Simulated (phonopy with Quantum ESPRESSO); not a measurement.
# VSe₂: zone-centre modes as displacements

VSe₂, trigonal, space group P3̄m1 (No. 164), with a = 3.260 Å and c = 5.927 Å. The arrows show how the atoms move in three of the vibrations at the zone centre; half a period later all arrows turn round. Modes computed with LDA in Quantum ESPRESSO and phonopy by finite displacements in a 1 × 1 × 1 supercell (15 × 15 × 8 k-points for the unit cell).

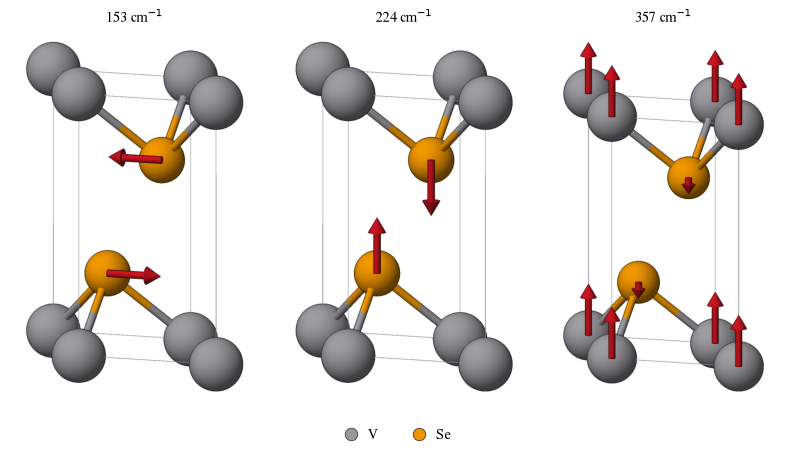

The mode at 153 cm⁻¹ is twofold, so the motion can also point elsewhere; in it the V atom stays at rest and the Se atoms move. The mode at 224 cm⁻¹: the V atom stays at rest and the Se atoms move. The mode at 357 cm⁻¹: V has 76 % of the kinetic energy.

The run is spin-polarised. Below a transition temperature real VSe₂ is distorted by a charge-density wave; this is the undistorted cell.

The run (Quantum ESPRESSO, forces on displaced supercells, LDA, spin-polarised, VSe2, 3 atoms, k-mesh 15×15×8, supercell 1×1×1) took 13 min on 4 threads of Arm Neoverse V1, shared host.

[This study's Quantum ESPRESSO runs used version 7.5.]
